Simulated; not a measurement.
**BiF₃: single-point calculation (part 1 of 2)**

BiF₃ (4 atoms in the cell), computed with independent-particle optics of PBE with spin-orbit coupling bands, plane waves, PAW.

The structure derives from an entry of the Crystallography Open Database. The geometry comes from this level: r2scan-rvv10. Figures and captions count atoms from 1; the log counts them from 0 in places.

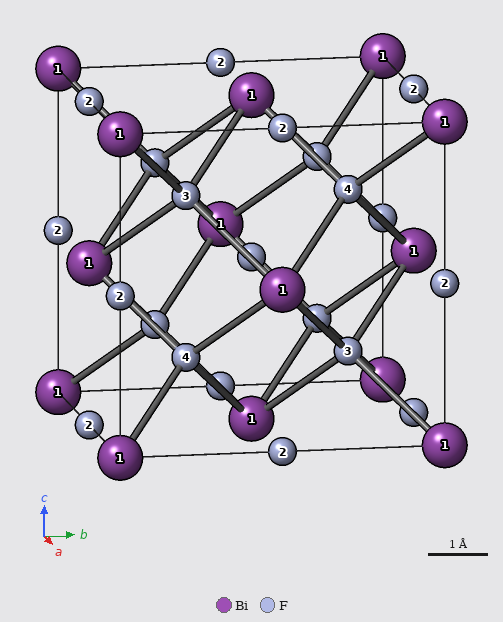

**Figure 1.** The structure as given in the input (ball-and-stick view of the cell 4 times as large as that of the calculation, set on its symmetry axes, seen slightly off an axis; atoms are numbered from 1 in the order of the input). An atom can appear more than once, as a periodic image.

Input:
```yaml
crystal:
  lattice:
    - [0.0, 2.8429606275, 2.8429606275]
    - [2.8429606275, 0.0, 2.8429606275]
    - [2.8429606275, 2.8429606275, 0.0]
  atoms:
    - { symbol: Bi, position: [0.0, 0.0, 0.0] }
    - { symbol: F, position: [0.5, 0.5, 0.5] }
    - { symbol: F, position: [0.25, 0.25, 0.25] }
    - { symbol: F, position: [0.75, 0.75, 0.75] }
kpoints:
  mp_grid: { grid: [6, 6, 6] }
hamiltonian:
  xc: pbe
scf:
  occupations: { method: fixed }
  n_extra_bands: 32
magnetization:
  noncollinear: true
  spin_orbit: true
output:
  optics: { e_range: [0, 19], de: 0.05, sigma: 0.1, bands: scf }
  write_density: true
  write_potential: true
  elf: true
  volumetric_format: npy
```

Run as:
```bash
dft run input.yaml --threads 4 --pin off --max-ram 3686MiB --backend cpu --events-out ev --progress --plain --runs-dir out
```

What the program printed:
```
scf.n_extra_bands = 32 over 36 filled bands (N_el = 36.0): the run solves 68 bands
Engine: dft, x86_64-unknown-linux-gnu
Pseudopotentials: kind: paw_fr
Pseudopotential: Bi, paw_fr, valence charge 15, recommended cutoff 420 eV (normal), Bi.paw#standard-fr
Pseudopotential: F, paw_fr, valence charge 7, recommended cutoff 420 eV (normal), F.paw#standard-fr
Functional definition: PBE
  parameter kappa = 0.804
  parameter beta = 0.06672455060314922
  exchange = pbe_x(kappa = kappa, mu = beta*pi^2/3)
  correlation = pbe_c(beta = beta)
non-collinear run that drives no moment, with spin-orbit: no starting moment large enough to seed its density (crystal.atoms[].spin), no starting occupations that ask for one, no magnetisation constraint and no magnetic field, so the semilocal B_xc is pinned to zero
Crystal: 4 atoms, lattice volume = 45.956 Å³
Basis set: ecut = 420 eV, 893 PW (Γ)
Bands: 68, of which v1, the nominal top of the filled ones, is band 36 counted from 1 (35 counted from 0)
Symmetry: 48 space group operations + 48 with time reversal
Magnetic group: BNS 225.117 (UNI 1619), of the structure as read, at distance tolerance 3.6e-5 Å
k-points: 16 of 216
Projection manifold: j_resolved (fully-relativistic pseudo-atomic orbitals)
Non-local potential: Bi, projectors of the file, l = 0: 2, l = 1: 4, l = 2: 4, l = 3: 4
Non-local potential: F, projectors of the file, l = 0: 2, l = 1: 4, l = 2: 2
PAW form: soft (Blöchl's): semilocal exchange-correlation on the pseudo side does not see the compensation charge
PAW one-centre angular grid: Bi, 590 points (default); XC on 96 Gauss nodes
PAW one-centre angular grid: F, 110 points (default); XC on 64 Gauss nodes
Initial density: superposition of atomic densities (chi_scale 0.1, normalization cell, long waves kept (reshape's long-wave potential 0.01 eV rms))
Initial wavefunctions: pseudopotential atomic-orbital guess
Functional: x = pbe(κ = 0.804, μ = 0.2195149727645171), c = pbe(β = 0.06672455060314922)
SCF iter   1: F=—  HF=-14864.246162 eV  |F-HF|=—  |Δ(HF+E_count)|=         —  Δρ=9.47e-2  dr2=3.59e0  dr2_m=0.00e0 (ungated)  ethr=3.10e-3  |M|=0.00e0 ∫|m|=0.00e0 μB  |m|>n=0.0e0 m-floor=0.0e0 τ_xc=0.0e0  β_m=0.30  ⟨swp⟩=4.4  Hψ=1898  notcnv=0  defer=444
preconditioner: auto → none  [insulator: Δε(μ)=2.419 eV  Ē_g=28.923 eV  n_scr=14 (ndim 8)  ℏωp=32.9 eV  f_vac=0.000  ε∞_Penn≈2.3]
SCF iter   2: F=—  HF=-14863.208208 eV  |F-HF|=—  |Δ(HF+E_count)|=    1.04e0  Δρ=3.53e-2  dr2=4.50e-1  dr2_m=0.00e0 (ungated)  ethr=3.10e-3  |M|=0.00e0 ∫|m|=0.00e0 μB  |m|>n=0.0e0 m-floor=0.0e0 τ_xc=0.0e0  β_m=0.33  ⟨swp⟩=2.1  Hψ=964  notcnv=0  defer=420
SCF iter   3: F=—  HF=-14863.131536 eV  |F-HF|=—  |Δ(HF+E_count)|=   7.67e-2  Δρ=1.85e-2  dr2=1.02e-1  dr2_m=0.00e0 (ungated)  ethr=1.25e-3  |M|=0.00e0 ∫|m|=0.00e0 μB  |m|>n=0.0e0 m-floor=0.0e0 τ_xc=0.0e0  β_m=0.46  ⟨swp⟩=2.1  Hψ=667  notcnv=0  defer=446
SCF iter   4: F=—  HF=-14863.147392 eV  |F-HF|=—  |Δ(HF+E_count)|=   1.59e-2  Δρ=6.88e-3  dr2=9.15e-3  dr2_m=0.00e0 (ungated)  ethr=2.84e-4  |M|=0.00e0 ∫|m|=0.00e0 μB  |m|>n=0.0e0 m-floor=0.0e0 τ_xc=0.0e0  β_m=0.54  ⟨swp⟩=2.0  Hψ=657  notcnv=0  defer=446
SCF iter   5: F=—  HF=-14863.152560 eV  |F-HF|=—  |Δ(HF+E_count)|=   5.17e-3  Δρ=5.07e-3  dr2=8.57e-3  dr2_m=0.00e0 (ungated)  ethr=2.54e-5  |M|=0.00e0 ∫|m|=0.00e0 μB  |m|>n=0.0e0 m-floor=0.0e0 τ_xc=0.0e0  β_m=0.44  ⟨swp⟩=2.4  Hψ=628  notcnv=0  defer=446
SCF iter   6: F=—  HF=-14863.151225 eV  |F-HF|=—  |Δ(HF+E_count)|=   1.33e-3  Δρ=3.08e-4  dr2=1.76e-5  dr2_m=0.00e0 (ungated)  ethr=2.38e-5  |M|=0.00e0 ∫|m|=0.00e0 μB  |m|>n=0.0e0 m-floor=0.0e0 τ_xc=0.0e0  β_m=0.58  ⟨swp⟩=2.1  Hψ=678  notcnv=0  defer=446
SCF iter   7: F=—  HF=-14863.151237 eV  |F-HF|=—  |Δ(HF+E_count)|=   1.28e-5  Δρ=9.36e-5  dr2=1.11e-6  dr2_m=0.00e0 (ungated)  ethr=4.90e-8  |M|=0.00e0 ∫|m|=0.00e0 μB  |m|>n=0.0e0 m-floor=0.0e0 τ_xc=0.0e0  β_m=0.77  ⟨swp⟩=2.0  Hψ=554  notcnv=0  defer=428
SCF iter   8: F=—  HF=-14863.151243 eV  |F-HF|=—  |Δ(HF+E_count)|=   6.00e-6  Δρ=9.83e-6  dr2=2.77e-8  dr2_m=0.00e0 (ungated)  ethr=3.08e-9  |M|=0.00e0 ∫|m|=0.00e0 μB  |m|>n=0.0e0 m-floor=0.0e0 τ_xc=0.0e0  β_m=0.79  ⟨swp⟩=2.5  Hψ=608  notcnv=0  defer=416
SCF iter   9: F=—  HF=-14863.151244 eV  |F-HF|=—  |Δ(HF+E_count)|=   5.42e-9  Δρ=1.18e-6  dr2=2.59e-10  dr2_m=0.00e0 (ungated)  ethr=7.68e-11  |M|=0.00e0 ∫|m|=0.00e0 μB  |m|>n=0.0e0 m-floor=0.0e0 τ_xc=0.0e0  β_m=0.90  ⟨swp⟩=2.0  Hψ=473  notcnv=0  defer=416
SCF iter  10: F=-14863.151244 eV  HF=-14863.151244 eV  |F-HF|=7.28e-12  |Δ(HF+E_count)|=  1.66e-10  Δρ=1.24e-7  dr2=4.38e-12  dr2_m=0.00e0 (ungated)  ethr=1.00e-12  |M|=0.00e0 ∫|m|=0.00e0 μB  |m|>n=0.0e0 m-floor=0.0e0 τ_xc=0.0e0  ⟨swp⟩=11.9  Hψ=4109  notcnv=0
SCF 1 converged in 10 iterations: F = -14863.151244 eV  dr2 = 4.38e-12
  greatest PAW one-centre occupation: 0.990 electrons in one spin orbital (limit 2), on the Bi atom at site 0 (counted from 0), in its partial waves of l = 2
```

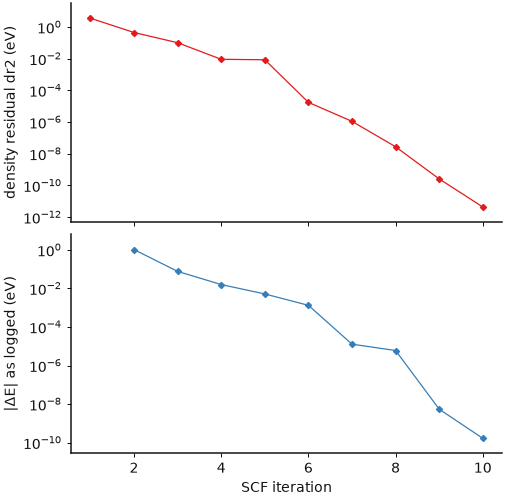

**Figure 2.** Convergence of the self-consistent field: density residual dr2 and size of the energy change against the SCF iteration. The residual falls at every step.

```
Optics k sum: 0 of 16 k-points
Optics k sum: 1 of 16 k-points
Optics k sum: 2 of 16 k-points
Optics k sum: 3 of 16 k-points
Optics k sum: 4 of 16 k-points
Optics k sum: 5 of 16 k-points
Optics k sum: 6 of 16 k-points
Optics k sum: 7 of 16 k-points
Optics k sum: 8 of 16 k-points
Optics k sum: 9 of 16 k-points
Optics k sum: 10 of 16 k-points
Optics k sum: 11 of 16 k-points
Optics k sum: 12 of 16 k-points
Optics k sum: 13 of 16 k-points
Optics k sum: 14 of 16 k-points
Optics k sum: 15 of 16 k-points
Optics k sum: 16 of 16 k-points
Optics k sum: 0 of 16 k-points
Optics k sum: 1 of 16 k-points
Optics k sum: 2 of 16 k-points
Optics k sum: 3 of 16 k-points
Optics k sum: 4 of 16 k-points
Optics k sum: 5 of 16 k-points
Optics k sum: 6 of 16 k-points
Optics k sum: 7 of 16 k-points
Optics k sum: 8 of 16 k-points
Optics k sum: 9 of 16 k-points
Optics k sum: 10 of 16 k-points
Optics k sum: 11 of 16 k-points
Optics k sum: 12 of 16 k-points
Optics k sum: 13 of 16 k-points
Optics k sum: 14 of 16 k-points
Optics k sum: 15 of 16 k-points
Optics k sum: 16 of 16 k-points
SCF converged after 10 iterations
Magnetization: |M| = 0.0000 μB,  M = (+0.0000, +0.0000, +0.0000) μB
Absolute magnetization: 0.0000 μB (∫|m|)
  site 0: m = (+0.0000, +0.0000, +0.0000) μB, |m| = 0.0000 μB  (R = 1.02 Å)
  site 1: m = (+0.0000, +0.0000, +0.0000) μB, |m| = 0.0000 μB  (R = 1.02 Å)
  site 2: m = (+0.0000, +0.0000, +0.0000) μB, |m| = 0.0000 μB  (R = 1.02 Å)
  site 3: m = (+0.0000, +0.0000, +0.0000) μB, |m| = 0.0000 μB  (R = 1.02 Å)
Free energy (F): -14863.151244 eV
Harris-Foulkes:  -14863.151244 eV  (|F-HF|=7.28e-12)
Internal energy: -14863.151244 eV  (E = F + TS)
E sigma→0 (E₀):  -14863.151244 eV
Fermi energy:    9.026169 eV
--- Per-component energies (eV) ---
  E_band       = -71.477016
  E_kinetic    = 922.214737
  E_local      = -2482.214087  (includes V_loc(G=0)·N_el)
  E_nonlocal   = 786.052470
  E_hartree    = 820.337935
  E_xc         = -393.556739
  E_vxc        = -454.242781  (∫ρ·V_xc dr)
  E_paw        = -11305.784486  (= ΣΔE_a)
  E_vpaw       = -483.969039  (= ΣTr[D̂ρ^β])
  E_aug_tail   = 0.005756  (compensation charges beyond the density's cutoff)
  E_ewald      = -3210.206830
  E_smearing   = -0.000000  (= −TS)
  E_closure    = 0.000000  (closes the sum)
  Σ components = -14863.151244   (vs F -14863.151244, Δ=0.00e0)
--- Band table (eV; the first three rows and the last of 16) ---
  k-point 0: bands = ["-14.0679", "-14.0679", "-14.0679", "-14.0679", "-13.3430", "-13.3430", "-12.1363", "-12.1363", "-11.1059", "-11.1059", "-11.0668", "-11.0668", "-11.0668", "-11.0668", "-10.1013", "-10.1013", "2.0131", "2.0131", "5.6053", "5.6053", "5.6053", "5.6053", "5.6057", "5.6057", "5.9289", "5.9289", "6.1113", "6.1113", "6.1113", "6.1113", "7.5502", "7.5502", "7.9512", "7.9512", "7.9512", "7.9512", "13.3247", "13.3247", "16.2536", "16.2536", "16.2536", "16.2536", "23.1709", "23.1709", "23.1709", "23.1709", "25.0969", "25.0969", "26.4300", "26.4300", "26.4300", "26.4300", "26.5668", "26.5668", "29.8110", "29.8110", "30.1030", "30.1030", "30.1030", "30.1030", "32.9721", "32.9721", "33.8738", "33.8738", "33.8936", "33.8936", "33.8936", "33.8936"]
  k-point 1: bands = ["-14.0933", "-14.0933", "-14.0672", "-14.0672", "-13.2238", "-13.2238", "-12.2346", "-12.2346", "-11.0869", "-11.0869", "-11.0602", "-11.0602", "-10.9732", "-10.9732", "-10.1545", "-10.1545", "1.5050", "1.5050", "5.1565", "5.1565", "5.4462", "5.4462", "5.4985", "5.4985", "5.8924", "5.8924", "6.0024", "6.0024", "6.6077", "6.6077", "7.9514", "7.9514", "8.1683", "8.1683", "8.5512", "8.5512", "13.1119", "13.1119", "15.8029", "15.8029", "16.1536", "16.1536", "23.6804", "23.6804", "23.6926", "23.6926", "25.7404", "25.7404", "26.4392", "26.4392", "26.5085", "26.5085", "26.7669", "26.7669", "29.2094", "29.2094", "30.1688", "30.1688", "30.3503", "30.3503", "32.6455", "32.6455", "32.6925", "32.6925", "33.4165", "33.4165", "34.0290", "34.0290"]
```

Cost: the run behind this (4 atoms in its input) took 29 s (wall time) on 4 threads of Intel Xeon Platinum 8259CL (Skylake/Cascade Lake), with a peak memory of 0.89 GiB. The host was shared, so the time is rough. The program was a development build.
